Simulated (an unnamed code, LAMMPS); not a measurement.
**What do other settings change for ionic liquid triethylsulfonium methanesulfonate with Li salt at 450 K (189 atoms)?**

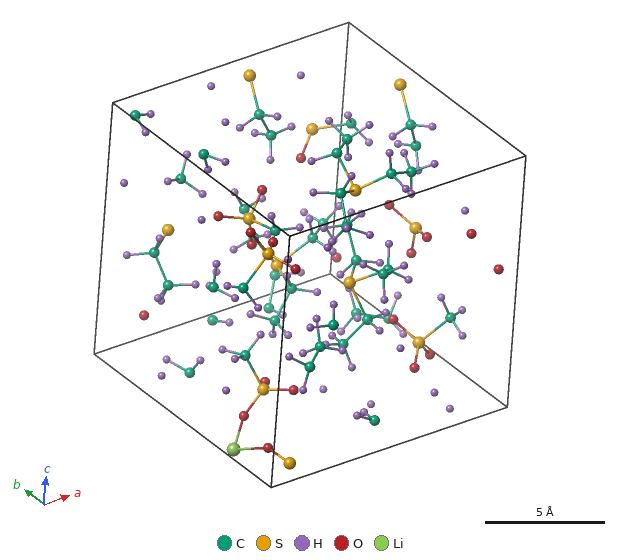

The cell (carbon teal, sulfur orange, hydrogen purple, oxygen red, lithium green). Bonds to atoms that aren't drawn are left out. Some periodic images of atoms are drawn too.

Density of this cell: 1.20 g/cm³. The cell holds 189 atoms: 43 C, 13 S, 111 H, 21 O and 1 Li. Cell: a = 12.427 Å, b = 12.427 Å, c = 12.427 Å, α = 90.0°, β = 90.0°, γ = 90.0°. 6 triethylsulfonium, 7 methanesulfonate, 1 Li+ placed at random, at 1.2 g/cm³; overlaps pushed apart, then 10 ps at 700 K with Joung-Cheatham ions (J. Phys. Chem. B 112, 9020 (2008)); MMFF94 bonds, angles, torsions, charges and radii (Halgren, J. Comput. Chem. 17, 490 (1996)) in harmonic and 12-6 forms; charges of ions scaled by 0.8. Snapshot after 30 ps at 450 K and fixed volume.

Geometry: as in the input.

Reference run: Kohn-Sham DFT, PBE+D3(BJ), PAW (set soft_2), plane waves (unnamed code), cutoff 420 eV, Γ point, fixed occupations.

| Item | Value |
| --- | --- |
| r.m.s. force component | 1.219 eV/Å |
| pressure | 2.294 GPa |
| gap (highest filled to lowest empty level) | 1.383 eV |
| SCF cycles | 11 |
| time | 12 s on 8 threads of Intel Xeon Platinum 8488C (Sapphire Rapids), shared host |

Q: Estimate how much each variant changes the results, and its time and memory.
- k-mesh 2×2×2
- functional r2SCAN+D3(BJ) (500 eV)
- cutoff 200 eV
- norm-conserving potentials (1240 eV)
- dispersion D4
- accuracy high
- functional PBEsol+D3(BJ)
- functional revPBE+D3(BJ)

Each row is set against the plane-wave reference (Kohn-Sham DFT, PBE+D3(BJ), PAW (set soft_2), plane waves; r.m.s. force component 1.22 eV/Å). Energies are set beside the reference only for runs with its functional, potentials and electron count. The program adds a Pulay correction for the finite basis to its stress, so pressure follows the cutoff otherwise than in a code without one. Times are for 8 threads of Intel Xeon Platinum 8488C (Sapphire Rapids), shared host. The reference's time includes grids, which some other runs skip.

```tsv
run	Δ force, r.m.s. (meV/Å)	share of r.m.s. force (%)	Δ energy (meV/atom)	Δ pressure (GPa)	Δ gap (eV)	cycles	time	host memory (GiB)
reference	-	-	-	-	-	11	12 s	2.8
k-mesh 2×2×2	1.78	0.146	0.0124	-0.0036	-0.0105	11	1.8 min	13
functional r2SCAN+D3(BJ) (500 eV)	191	15.7	-	-1.91	0.473	11	28 s	5.7
cutoff 200 eV	406	33.3	1248	1.37	0.0705	12	5.4 s	1.3
norm-conserving potentials (1240 eV)	7.70	0.632	-	-0.0257	-0.005	13	49 s	9.9
dispersion D4	2.80	0.230	-	0.107	0	11	12 s	2.8
accuracy high	0.006	5.0e-4	0	0	0	13	12 s	2.9
functional PBEsol+D3(BJ)	132	10.8	-	-0.612	0.0326	11	11 s	2.8
functional revPBE+D3(BJ)	62.7	5.14	-	0.259	-0.029	11	11 s	2.8
```

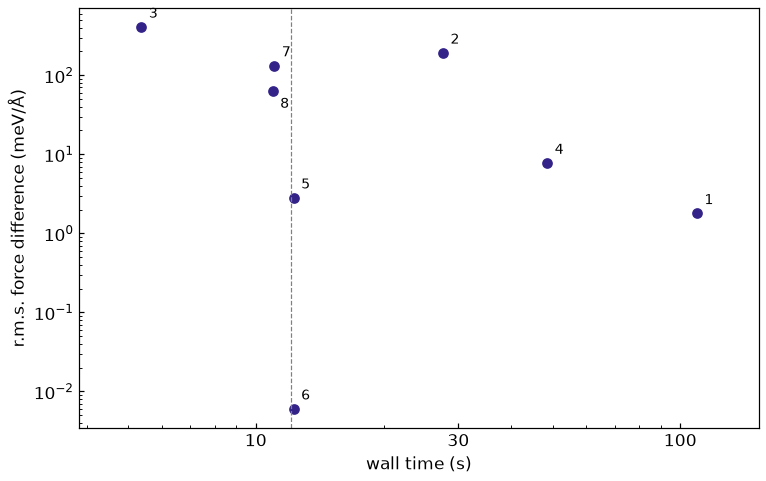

Force difference from the reference against wall time; the dashed line marks the reference's time. Points: 1 k-mesh 2×2×2; 2 functional r2SCAN+D3(BJ) (500 eV); 3 cutoff 200 eV; 4 norm-conserving potentials (1240 eV); 5 dispersion D4; 6 accuracy high; 7 functional PBEsol+D3(BJ); 8 functional revPBE+D3(BJ).

Among the changes of functional, dispersion, potentials or spin set against this reference, functional r2SCAN+D3(BJ) (500 eV) moves the forces most, by 191 meV/Å r.m.s. (16 %). Among numerical settings the force difference runs from 0.006 meV/Å (accuracy high) to 406 meV/Å (cutoff 200 eV). 

[Logs are printed without paths, hosts, clocks, repeated set-up lines and the standing remarks that a program may print on its own settings, such as how far it seeks lower states.]

[Hosts, paths, dates, database ids (printed as entryN), source tags and the programs' standing remarks are cut or masked in the printed files.]

[The MMFF94 radii named for the starting cell were scaled by 0.96; in molecules described by MMFF94, hydrogen bound to N, O or S took a small fixed 12-6 site in their place.]
